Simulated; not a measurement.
# Charge states of V_Ga(1) in Ga₂O₃

A Ga vacancy (V_Ga(1)) in Ga₂O₃ (C2/m), in a supercell of 120 atoms, by r²SCAN. The number in brackets tells inequivalent sites apart, in the order of the run's input. Zero on the horizontal axis is the valence edge.

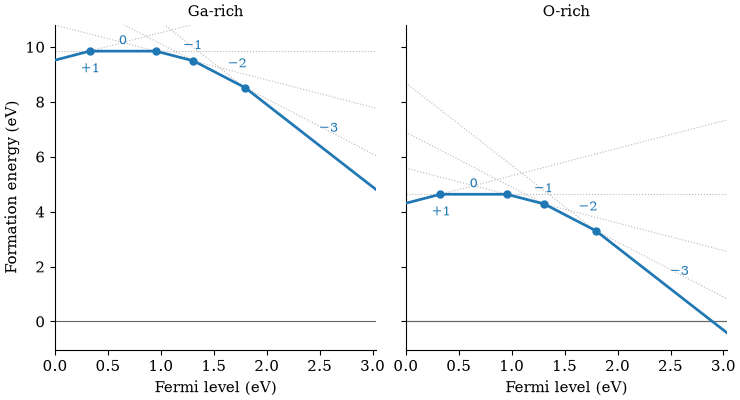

From the valence edge to the conduction edge the lowest charge state goes +1 → 0 → −1 → −2 → −3. The transition levels are ε(+1/0) = 0.33 eV, ε(0/−1) = 0.95 eV, ε(−1/−2) = 1.31 eV and ε(−2/−3) = 1.79 eV, counted from the valence edge. Going from Ga-rich to O-rich conditions lowers all formation energies by 5.21 eV and leaves the transition levels where they are. Dotted lines continue the other charge states. Under O-rich conditions the energy falls below zero for some positions of the Fermi level, where the crystal would take up the defect by itself. Compounds other than the host aren't considered in these limits. Charge states from +1 to −3 were run. The corrections for finite cell size reach 1.96 eV. The gap is 3.04 eV in r²SCAN, as a rule still less than the measured one.

Unless a measurement is named, the values are calculated.

Wall times in the study that this comes from, which may hold more runs than are used here, on shared hosts:

| run | level | formula | atoms | charge | k-mesh | cutoff | hardware | runs | wall time |
| --- | --- | --- | --- | --- | --- | --- | --- | --- | --- |
| relaxation of atoms | r2SCAN | Ga47O72 | 119 | -3 to +1 | 1×1×1 | 500 eV | 1 × NVIDIA H100 80GB HBM3 with 10 threads of AMD EPYC 7R13 (Zen 3) | 3 | 14 to 26 s each |
| relaxation of atoms | r2SCAN, spin-polarised | Ga47O72 | 119 | -2 to +1 | 1×1×1 | 500 eV | 1 × NVIDIA H100 80GB HBM3 with 10 threads of AMD EPYC 7R13 (Zen 3) | 5 | 25 to 40 s each |
| relaxation of atoms | r2SCAN | Ga2O3 | 20 | 0 | 1×3×2 | 500 eV | 10 threads of AMD EPYC 7R13 (Zen 3) | 1 | 5.3 s |
| SCF and bands | r2SCAN | Ga2O3 | 10 | 0 | 9×9×5 | 500 eV | 10 threads of AMD EPYC 7R13 (Zen 3) | 2 | 14 to 15 s each |
| SCF, from a saved state | r2SCAN | Ga47O72 | 119 | -3 to +1 | 2×2×2 | 500 eV | 1 × NVIDIA H100 80GB HBM3 with 10 threads of AMD EPYC 7R13 (Zen 3) | 3 | 14 to 17 s each |
| SCF, from a saved state | r2SCAN, spin-polarised | Ga47O72 | 119 | 0 | 2×2×2 | 500 eV | 1 × NVIDIA H100 80GB HBM3 with 10 threads of AMD EPYC 7R13 (Zen 3) | 6 | 16 to 22 s each |
| SCF and fields at the nuclei, from a saved state | r2SCAN, spin-polarised | Ga47O72 | 119 | -2 to +1 | 2×2×2 | 500 eV | 1 × NVIDIA H100 80GB HBM3 with 10 threads of AMD EPYC 7R13 (Zen 3) | 5 | 29 to 31 s each |
| SCF | r2SCAN | Ga2O3 | 20 | 0 | 2×6×4 | 500 eV | 10 threads of AMD EPYC 7R13 (Zen 3) | 1 | 5.2 s |
| place-levels (post-processing) | r2SCAN | Ga47O72 | 119 | 0 | – | – | 10 threads of AMD EPYC 7R13 (Zen 3) | 1 | 1.2 s |

Each time is that of one step. Some steps read the files of earlier runs, which need not all be listed here.
